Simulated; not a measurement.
## CsPbI2Br: single-point calculation

System: CsPbI2Br (P4/mmm, 5 atoms in the cell).
Method: DFT PBE, spin-orbit coupling, plane waves, PAW.

The structure derives from a Materials Project entry. Figures and captions count atoms from 1; the log counts them from 0 in places.

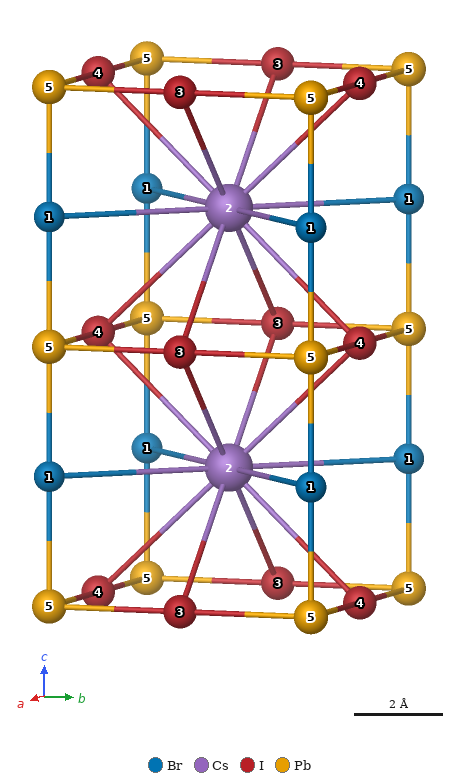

Fig. 1: The input geometry (ball-and-stick view of the cell of the calculation, repeated 1 × 1 × 2, seen slightly off an axis; atoms are numbered from 1 in the order of the input). An atom can appear more than once, as a periodic image. Near neighbours in the periodic cell (some may lie outside the picture): Br has 4 Cs at 4.51 Å and 2 Pb at 2.98 Å; Cs has 4 Br at 4.51 Å and 8 I at 4.36 Å; I has 4 Cs at 4.36 Å and 2 Pb at 3.19 Å; Pb has 2 Br at 2.98 Å and 4 I at 3.19 Å.

### Input
```yaml
crystal:
  lattice:
    - [6.3752955692, 0.0, 0.0]
    - [0.0, 6.3752955692, 0.0]
    - [0.0, 0.0, 5.9622195971]
  atoms:
    - { symbol: Br, position: [0.0, 0.0, 0.5] }
    - { symbol: Cs, position: [0.5, 0.5, 0.5] }
    - { symbol: I, position: [0.0, 0.5, 0.0] }
    - { symbol: I, position: [0.5, 0.0, 0.0] }
    - { symbol: Pb, position: [0.0, 0.0, 0.0] }
basis:
  ecutwfc: 420
  ecutrho_ratio: 4
kpoints:
  mp_grid: { grid: [4, 4, 4] }
hamiltonian:
  xc: pbe
scf:
  occupations: { method: gaussian, width: 0.05 }
output:
  forces: true
  stress: true
  eigenvalues: true
  populations: true
  eigenstates:
    kpoints:
      - [-0.5, -0.5, -0.5]
      - [-0.487824082, -0.5, -0.5]
      - [-0.512175918, -0.5, -0.5]
      - [-0.5, -0.487824082, -0.5]
      - [-0.5, -0.512175918, -0.5]
      - [-0.5, -0.5, -0.488612999]
      - [-0.5, -0.5, -0.511387001]
      - [-0.491390326, -0.491390326, -0.5]
      - [-0.508609674, -0.508609674, -0.5]
      - [-0.491390326, -0.5, -0.491948175]
      - [-0.508609674, -0.5, -0.508051825]
      - [-0.5, -0.491390326, -0.491948175]
      - [-0.5, -0.508609674, -0.508051825]
      - [-0.492970231, -0.492970231, -0.493425712]
      - [-0.507029769, -0.507029769, -0.506574288]
      - [-0.5, -0.5, -0.5]
      - [-0.487824082, -0.5, -0.5]
      - [-0.512175918, -0.5, -0.5]
      - [-0.5, -0.487824082, -0.5]
      - [-0.5, -0.512175918, -0.5]
      - [-0.5, -0.5, -0.488612999]
      - [-0.5, -0.5, -0.511387001]
      - [-0.491390326, -0.491390326, -0.5]
      - [-0.508609674, -0.508609674, -0.5]
      - [-0.491390326, -0.5, -0.491948175]
      - [-0.508609674, -0.5, -0.508051825]
      - [-0.5, -0.491390326, -0.491948175]
      - [-0.5, -0.508609674, -0.508051825]
      - [-0.492970231, -0.492970231, -0.493425712]
      - [-0.507029769, -0.507029769, -0.506574288]
    de_dk: true
    e_range: [-0.7352812011116, 0.7352812011269]
magnetization:
  noncollinear: true
  spin_orbit: true
```

Launch command:
```bash
dft run input.yaml --threads 8 --pin off --max-ram 15360MiB --backend cpu --events-out ev --progress --plain --runs-dir out
```

### What the program printed
```
Engine: dft, aarch64-unknown-linux-gnu
Pseudopotentials: kind: paw_fr
Pseudopotential: Br, paw_fr, valence charge 7, recommended cutoff 420 eV (normal), Br.paw#standard-fr
Pseudopotential: Cs, paw_fr, valence charge 9, recommended cutoff 420 eV (normal), Cs.paw#standard-fr
Pseudopotential: I, paw_fr, valence charge 17, recommended cutoff 420 eV (normal), I.paw#standard-fr
Pseudopotential: Pb, paw_fr, valence charge 14, recommended cutoff 420 eV (normal), Pb.paw#standard-fr
Functional definition: PBE
  parameter kappa = 0.804
  parameter beta = 0.06672455060314922
  exchange = pbe_x(kappa = kappa, mu = beta*pi^2/3)
  correlation = pbe_c(beta = beta)
non-collinear run that drives no moment, with spin-orbit: no starting moment large enough to seed its density (crystal.atoms[].spin), no starting occupations that ask for one, no magnetisation constraint and no magnetic field, so the semilocal B_xc is pinned to zero
Crystal: 5 atoms, lattice volume = 242.331 Å³
Basis set: ecut = 420 eV, 4695 PW (Γ), exchange–correlation on 90×90×80 points (8 copies of the dense FFT grid, shifted against one another)
Bands: 78, of which v1, the nominal top of the filled ones, is band 64 counted from 1 (63 counted from 0)
Symmetry: 16 space group operations + 16 with time reversal
Magnetic group: BNS 123.340 (UNI 1000), of the structure as read, at distance tolerance 6.2e-5 Å
k-points: 18 of 64
Projection manifold: j_resolved (fully-relativistic pseudo-atomic orbitals)
Non-local potential: Br, projectors of the file, l = 0: 2, l = 1: 4, l = 2: 4
Non-local potential: Cs, projectors of the file, l = 0: 3, l = 1: 4, l = 2: 4, l = 3: 4
Non-local potential: I, projectors of the file, l = 0: 2, l = 1: 4, l = 2: 4, l = 3: 4
Non-local potential: Pb, projectors of the file, l = 0: 2, l = 1: 4, l = 2: 4, l = 3: 4
PAW form: soft (Blöchl's): semilocal exchange-correlation on the pseudo side does not see the compensation charge
PAW one-centre angular grid: Br, 110 points (default); XC on 64 Gauss nodes
PAW one-centre angular grid: Cs, 194 points (default); XC on 64 Gauss nodes
PAW one-centre angular grid: I, 590 points (default); XC on 96 Gauss nodes
PAW one-centre angular grid: Pb, 590 points (default); XC on 96 Gauss nodes
Initial density: superposition of atomic densities (chi_scale 0.1, normalization cell, long waves kept (reshape's long-wave potential 0.01 eV rms))
Initial wavefunctions: pseudopotential atomic-orbital guess
Functional: x = pbe(κ = 0.804, μ = 0.2195149727645171), c = pbe(β = 0.06672455060314922)
SCF iter   1: F=—  HF=-35442.125550 eV  |F-HF|=—  |Δ(HF+E_count)|=         —  Δρ=1.83e-2  dr2=2.49e0  dr2_m=0.00e0 (ungated)  ethr=3.10e-3  |M|=0.00e0 ∫|m|=0.00e0 μB  |m|>n=0.0e0 m-floor=0.0e0 τ_xc=0.0e0  β_m=0.30  ⟨swp⟩=12.3  Hψ=4025  notcnv=0  defer=22
preconditioner: auto → Resta (q_TF=auto, 2.185 Å⁻¹)  ε∞=2.9  [insulator: Δε(μ)=0.404 eV  Ē_g=10.786 eV  σ=0.050 eV  W_gap=1.00  n_scr=32 (ndim 8)  ℏωp=14.7 eV  f_vac=0.065  D(μ)=0.00/eV (n_scr^D=0)  ε∞_Penn≈2.9]
spin=Noncollinear: Resta preconditioning applied to the charge; magnetization (m_x, m_y, m_z) channels mix plain (no charge-response kernel on spin).
SCF iter   2: F=—  HF=-35441.543497 eV  |F-HF|=—  |Δ(HF+E_count)|=   5.82e-1  Δρ=1.27e-2  dr2=1.35e0  dr2_m=0.00e0 (ungated)  ethr=3.10e-3  |M|=0.00e0 ∫|m|=0.00e0 μB  |m|>n=0.0e0 m-floor=0.0e0 τ_xc=0.0e0  β_m=0.65  ⟨swp⟩=2.4  Hψ=867  notcnv=0  defer=148
SCF iter   3: F=—  HF=-35440.889277 eV  |F-HF|=—  |Δ(HF+E_count)|=   6.54e-1  Δρ=2.64e-3  dr2=3.08e-2  dr2_m=0.00e0 (ungated)  ethr=2.11e-3  |M|=0.00e0 ∫|m|=0.00e0 μB  |m|>n=0.0e0 m-floor=0.0e0 τ_xc=0.0e0  β_m=0.77  ⟨swp⟩=4.8  Hψ=1625  notcnv=0  defer=150
SCF iter   4: F=—  HF=-35440.885737 eV  |F-HF|=—  |Δ(HF+E_count)|=   3.54e-3  Δρ=9.22e-4  dr2=3.74e-3  dr2_m=0.00e0 (ungated)  ethr=4.81e-5  |M|=0.00e0 ∫|m|=0.00e0 μB  |m|>n=0.0e0 m-floor=0.0e0 τ_xc=0.0e0  β_m=0.87  ⟨swp⟩=2.7  Hψ=1169  notcnv=0  defer=154
SCF iter   5: F=—  HF=-35440.886316 eV  |F-HF|=—  |Δ(HF+E_count)|=   5.79e-4  Δρ=1.66e-4  dr2=1.10e-4  dr2_m=0.00e0 (ungated)  ethr=5.84e-6  |M|=0.00e0 ∫|m|=0.00e0 μB  |m|>n=0.0e0 m-floor=0.0e0 τ_xc=0.0e0  β_m=0.94  ⟨swp⟩=2.0  Hψ=997  notcnv=0  defer=154
SCF iter   6: F=—  HF=-35440.886460 eV  |F-HF|=—  |Δ(HF+E_count)|=   1.44e-4  Δρ=4.34e-5  dr2=6.62e-6  dr2_m=0.00e0 (ungated)  ethr=1.72e-7  |M|=0.00e0 ∫|m|=0.00e0 μB  |m|>n=0.0e0 m-floor=0.0e0 τ_xc=0.0e0  β_m=0.97  ⟨swp⟩=2.0  Hψ=1014  notcnv=0  defer=154
SCF iter   7: F=—  HF=-35440.886463 eV  |F-HF|=—  |Δ(HF+E_count)|=   2.61e-6  Δρ=1.42e-5  dr2=8.82e-7  dr2_m=0.00e0 (ungated)  ethr=1.03e-8  |M|=0.00e0 ∫|m|=0.00e0 μB  |m|>n=0.0e0 m-floor=0.0e0 τ_xc=0.0e0  β_m=0.93  ⟨swp⟩=2.3  Hψ=1075  notcnv=0  defer=154
SCF iter   8: F=—  HF=-35440.886415 eV  |F-HF|=—  |Δ(HF+E_count)|=   4.78e-5  Δρ=3.28e-6  dr2=4.25e-8  dr2_m=0.00e0 (ungated)  ethr=1.38e-9  |M|=0.00e0 ∫|m|=0.00e0 μB  |m|>n=0.0e0 m-floor=0.0e0 τ_xc=0.0e0  β_m=0.96  ⟨swp⟩=2.0  Hψ=920  notcnv=0  defer=154
SCF iter   9: F=—  HF=-35440.886415 eV  |F-HF|=—  |Δ(HF+E_count)|=   9.64e-8  Δρ=1.14e-6  dr2=3.40e-9  dr2_m=0.00e0 (ungated)  ethr=6.64e-11  |M|=0.00e0 ∫|m|=0.00e0 μB  |m|>n=0.0e0 m-floor=0.0e0 τ_xc=0.0e0  β_m=0.92  ⟨swp⟩=2.0  Hψ=1020  notcnv=0  defer=154
SCF iter  10: F=—  HF=-35440.886415 eV  |F-HF|=—  |Δ(HF+E_count)|=   4.83e-9  Δρ=2.61e-7  dr2=2.50e-10  dr2_m=0.00e0 (ungated)  ethr=5.31e-12  |M|=0.00e0 ∫|m|=0.00e0 μB  |m|>n=0.0e0 m-floor=0.0e0 τ_xc=0.0e0  β_m=0.96  ⟨swp⟩=2.0  Hψ=1003  notcnv=0  defer=154
SCF iter  11: F=—  HF=-35440.886415 eV  |F-HF|=—  |Δ(HF+E_count)|=   1.03e-9  Δρ=8.65e-8  dr2=2.43e-11  dr2_m=0.00e0 (ungated)  ethr=1.00e-12  |M|=0.00e0 ∫|m|=0.00e0 μB  |m|>n=0.0e0 m-floor=0.0e0 τ_xc=0.0e0  β_m=0.98  ⟨swp⟩=2.0  Hψ=1001  notcnv=0  defer=154
SCF iter  12: F=-35440.886415 eV  HF=-35440.886415 eV  |F-HF|=0.00e0  |Δ(HF+E_count)|=  9.46e-11  Δρ=1.98e-8  dr2=1.25e-12  dr2_m=0.00e0 (ungated)  ethr=1.00e-12  |M|=0.00e0 ∫|m|=0.00e0 μB  |m|>n=0.0e0 m-floor=0.0e0 τ_xc=0.0e0  ⟨swp⟩=19.5  Hψ=4818  notcnv=0
SCF 1 converged in 12 iterations: F = -35440.886415 eV  dr2 = 1.25e-12
  greatest PAW one-centre occupation: 0.998 electrons in one spin orbital (limit 2), on the I atom at site 2 (counted from 0), in its partial waves of l = 2
```

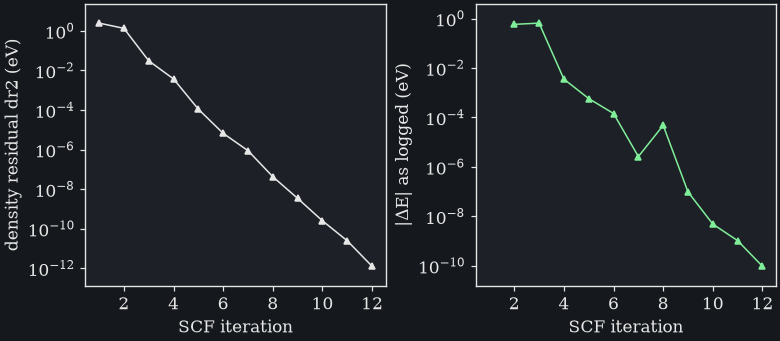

Fig. 2: Convergence of the self-consistent field: density residual dr2 and size of the energy change against the SCF iteration. The residual falls at every step.

```
NSCF: frozen V_eff on 30 k-points
SCF converged after 12 iterations
Magnetization: |M| = 0.0000 μB,  M = (+0.0000, +0.0000, +0.0000) μB
Absolute magnetization: 0.0000 μB (∫|m|)
  site 0: m = (+0.0000, +0.0000, +0.0000) μB, |m| = 0.0000 μB  (R = 1.23 Å)
  site 1: m = (+0.0000, +0.0000, +0.0000) μB, |m| = 0.0000 μB  (R = 1.80 Å)
  site 2: m = (+0.0000, +0.0000, +0.0000) μB, |m| = 0.0000 μB  (R = 1.31 Å)
  site 3: m = (+0.0000, +0.0000, +0.0000) μB, |m| = 0.0000 μB  (R = 1.31 Å)
  site 4: m = (+0.0000, +0.0000, +0.0000) μB, |m| = 0.0000 μB  (R = 1.23 Å)
Free energy (F): -35440.886415 eV
Harris-Foulkes:  -35440.886415 eV  (|F-HF|=0.00e0)
Internal energy: -35440.886414 eV  (E = F + TS)
E sigma→0 (E₀):  -35440.886415 eV
Entropy (-TS):   -0.000001 eV (-0.000 meV/atom)
Fermi energy:    3.904745 eV
--- Per-component energies (eV) ---
  E_band       = -1029.293944
  E_kinetic    = 940.130041
  E_local      = -7093.838090  (includes V_loc(G=0)·N_el)
  E_nonlocal   = 271.305065
  E_hartree    = 3335.554897
  E_xc         = -915.820013
  E_vxc        = -619.355612  (∫ρ·V_xc dr)
  E_paw        = -27400.615424  (= ΣΔE_a)
  E_vpaw       = -1198.645116  (= ΣTr[D̂ρ^β])
  E_aug_tail   = 0.000020  (compensation charges beyond the density's cutoff)
  E_ewald      = -4577.602909
  E_smearing   = -0.000001  (= −TS)
  E_closure    = -0.000000  (closes the sum)
  Σ components = -35440.886415   (vs F -35440.886415, Δ=0.00e0)
--- Forces (eV/Å), atoms counted from 1 ---
  atom   1  Br    -0.00000000    -0.00000000     0.00000000
  atom   2  Cs    -0.00000000    -0.00000000    -0.00000000
  atom   3  I      0.00000000     0.00000000     0.00000000
  atom   4  I      0.00000000    -0.00000000    -0.00000000
  atom   5  Pb     0.00000000     0.00000000     0.00000000
  max |Σ_I F_I| component: 3.94e-29 eV/Å
--- Stress (GPa, compression-positive) ---
        0.335346       0.000000       0.000000
        0.000000       0.335346       0.000000
        0.000000       0.000000       0.278204
  P = ⅓ Tr σ = 0.3163 GPa (3.163 kbar)
--- Band table (eV; the first three rows and the last of 18) ---
  k-point 0: bands = ["-41.4921", "-41.4921", "-41.4920", "-41.4920", "-41.4056", "-41.4056", "-41.4056", "-41.4056", "-39.7875", "-39.7875", "-39.7875", "-39.7875", "-39.7471", "-39.7471", "-39.7470", "-39.7470", "-39.6738", "-39.6738", "-39.6737", "-39.6737", "-17.7256", "-17.7256", "-14.3535", "-14.3535", "-14.3486", "-14.3486", "-11.8526", "-11.8526", "-11.8111", "-11.8111", "-11.7545", "-11.7545", "-10.2384", "-10.2384", "-8.2938", "-8.2938", "-7.8637", "-7.8637", "-5.6669", "-5.6669", "-4.0411", "-4.0411", "-4.0393", "-4.0393", "-3.1041", "-3.1041", "-0.2113", "-0.2113", "0.0320", "0.0320", "0.0395", "0.0395", "1.7174", "1.7174", "1.9913", "1.9913", "2.0092", "2.0092", "2.3960", "2.3960", "2.6032", "2.6032", "2.6384", "2.6384", "6.7548", "6.7548", "7.6363", "7.6363", "8.0306", "8.0306", "8.0431", "8.0431", "8.2569", "8.2569", "8.4255", "8.4255", "8.4512", "8.4512"]
  k-point 1: bands = ["-41.4921", "-41.4921", "-41.4920", "-41.4920", "-41.4056", "-41.4056", "-41.4056", "-41.4056", "-39.7875", "-39.7875", "-39.7875", "-39.7875", "-39.7471", "-39.7471", "-39.7470", "-39.7470", "-39.6738", "-39.6738", "-39.6737", "-39.6737", "-17.7253", "-17.7253", "-14.3536", "-14.3536", "-14.3441", "-14.3441", "-11.8208", "-11.8208", "-11.8112", "-11.8112", "-11.7549", "-11.7549", "-10.2598", "-10.2598", "-8.3402", "-8.3402", "-7.8613", "-7.8613", "-5.6634", "-5.6634", "-4.0378", "-4.0378", "-4.0334", "-4.0334", "-3.4669", "-3.4669", "0.0519", "0.0519", "0.0853", "0.0853", "0.7518", "0.7518", "1.6557", "1.6557", "1.9303", "1.9303", "1.9505", "1.9505", "2.2508", "2.2508", "2.4837", "2.4837", "2.5804", "2.5804", "7.2629", "7.2629", "7.3856", "7.3856", "8.0405", "8.0405", "8.4799", "8.4799", "8.5778", "8.5778", "8.8224", "8.8224", "8.8526", "8.8526"]
  k-point 2: bands = ["-41.4921", "-41.4921", "-41.4920", "-41.4920", "-41.4056", "-41.4056", "-41.4056", "-41.4056", "-39.7875", "-39.7875", "-39.7875", "-39.7875", "-39.7471", "-39.7471", "-39.7470", "-39.7470", "-39.6738", "-39.6738", "-39.6737", "-39.6737", "-17.7250", "-17.7250", "-14.3536", "-14.3536", "-14.3396", "-14.3396", "-11.8112", "-11.8112", "-11.7872", "-11.7872", "-11.7552", "-11.7552", "-10.2832", "-10.2832", "-8.3867", "-8.3867", "-7.8589", "-7.8589", "-5.6602", "-5.6602", "-4.0394", "-4.0394", "-4.0276", "-4.0276", "-3.7214", "-3.7214", "0.1339", "0.1339", "0.1477", "0.1477", "1.3710", "1.3710", "1.5898", "1.5898", "1.9395", "1.9395", "2.0816", "2.0816", "2.1956", "2.1956", "2.5240", "2.5240", "2.5337", "2.5337", "5.9299", "5.9299", "8.3551", "8.3551", "8.4727", "8.4727", "8.6340", "8.6340", "9.0873", "9.0873", "9.1104", "9.1104", "9.1779", "9.1779"]
  k-point 17: bands = ["-41.4921", "-41.4921", "-41.4920", "-41.4920", "-41.4056", "-41.4056", "-41.4056", "-41.4056", "-39.7876", "-39.7876", "-39.7874", "-39.7874", "-39.7471", "-39.7471", "-39.7470", "-39.7470", "-39.6738", "-39.6738", "-39.6737", "-39.6737", "-17.7245", "-17.7245", "-14.3504", "-14.3504", "-14.3386", "-14.3386", "-11.7936", "-11.7936", "-11.7810", "-11.7810", "-11.7559", "-11.7559", "-10.2816", "-10.2816", "-8.0988", "-8.0988", "-8.0869", "-8.0869", "-5.6788", "-5.6788", "-4.7587", "-4.7587", "-4.0737", "-4.0737", "-4.0525", "-4.0525", "1.1147", "1.1147", "1.1595", "1.1595", "1.5593", "1.5593", "1.9360", "1.9360", "2.2455", "2.2455", "2.2635", "2.2635", "2.7855", "2.7855", "2.9401", "2.9401", "3.7695", "3.7695", "4.0400", "4.0400", "5.5745", "5.5745", "5.6842", "5.6842", "7.7844", "7.7844", "8.5982", "8.5982", "8.6857", "8.6857", "8.8151", "8.8151"]
--- Löwdin populations: 5 sites ---
  site symbol       q [e]
     0     Br      7.3945
     1     Cs      8.2437
     2      I     17.3343
     3      I     17.3343
     4     Pb     13.5642
  spilling = 0.002013 (of n_electrons = 64.000000)
```

### File populations.tsv
```
# site	symbol	l	j	q
# orbitals = lowdin
# n_electrons = 64.000000
# spilling = 0.002013
0	Br	0_4S	0.5	1.897343
0	Br	1_4P	0.5	1.856926
0	Br	1_4P	1.5	3.640245
1	Cs	0_5S	0.5	1.998434
1	Cs	0_6S	0.5	0.248830
1	Cs	1_5P	0.5	1.998998
1	Cs	1_5P	1.5	3.997479
2	I	0_5S	0.5	1.918087
2	I	1_5P	0.5	1.850686
2	I	1_5P	1.5	3.565951
2	I	2_4D	1.5	3.999836
2	I	2_4D	2.5	5.999767
3	I	0_5S	0.5	1.918087
3	I	1_5P	0.5	1.850686
3	I	1_5P	1.5	3.565951
3	I	2_4D	1.5	3.999836
3	I	2_4D	2.5	5.999767
4	Pb	0_6S	0.5	1.953295
4	Pb	1_6P	0.5	0.658359
4	Pb	1_6P	1.5	0.955275
4	Pb	2_5D	1.5	3.999119
4	Pb	2_5D	2.5	5.998198
```

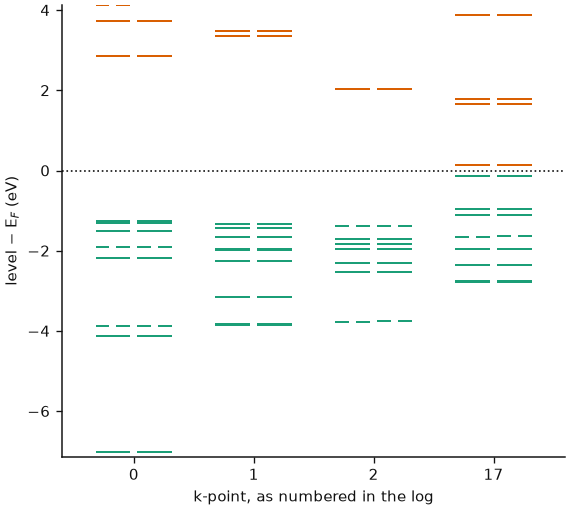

Fig. 3: Kohn–Sham levels near the Fermi level (dotted) at the few k-points that the log prints; levels within 0.02 eV of each other stand side by side. Among these points the highest filled and lowest empty levels are 0.27 eV apart, which is the gap on the mesh.

### Results in brief

| quantity | value |
| --- | --- |
| outcome | converged |
| space group (tolerance 0.01 Å) | P4/mmm (123) |
| electrons treated | 64 |
| free energy | −35440.8864 eV |
| Fermi energy | 3.905 eV |
| gap on the k-point mesh | 0.27 eV |
| net moment of the cell | 0.00 μB |
| integrated absolute moment | 0.00 μB |
| pressure | 0.32 GPa |
| largest force (length of the vector) | under 0.001 eV/Å |
| hardware | 8 threads of Arm Neoverse V2, 24 GiB of memory available, shared host |
| wall time | 36 s (CPU time 4.6 min) |
| peak memory | 2.6 GiB |
